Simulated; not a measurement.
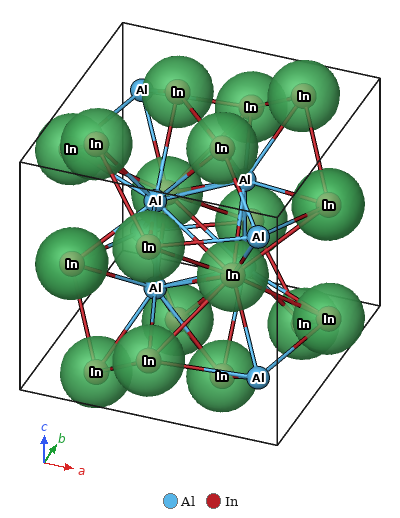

*Al2In3. Isosurface of the valence charge density (pseudo) at 0.5 e/Å³ (green), seen at an oblique angle. Sticks mark near contacts.*

Space group P4₂/mnm; a structure from a database of computed crystals, not necessarily the ambient phase; a generated structure, not necessarily the stable one; changed on purpose from its base cell (volume × 0.97, shape and atoms relaxed).

Level of theory: DFT PBE, scalar-relativistic, plane waves, PAW.

In a PAW calculation such maps are meaningful between the atoms, not at the nuclei.

How is the density connected at this value?

Answer. At this value the density breaks into separate islands; it holds about 65 % of the electrons treated as valence (semicore included). It bridges none of the near contacts. It is pinched off along the shortest Al–Al (2.72 Å), Al–In (2.93 Å), In–In (3.17 Å) and Al–Al (2.90 Å) contacts. On the grid the lowest density along these lines, outside the cores, is 0.24 e/Å³ (Al–Al, 2.72 Å), 0.2 e/Å³ (Al–In, 2.93 Å), 0.16 e/Å³ (In–In, 3.17 Å) and 0.19 e/Å³ (Al–Al, 2.90 Å).

Time and hardware: the PBE fixed-volume relaxation behind this (20 atoms in its input) took 2.9 min of wall time on one thread of Arm Neoverse V2, with a peak memory of 1 GiB. The host was shared, so the time is rough. The program was a development build.
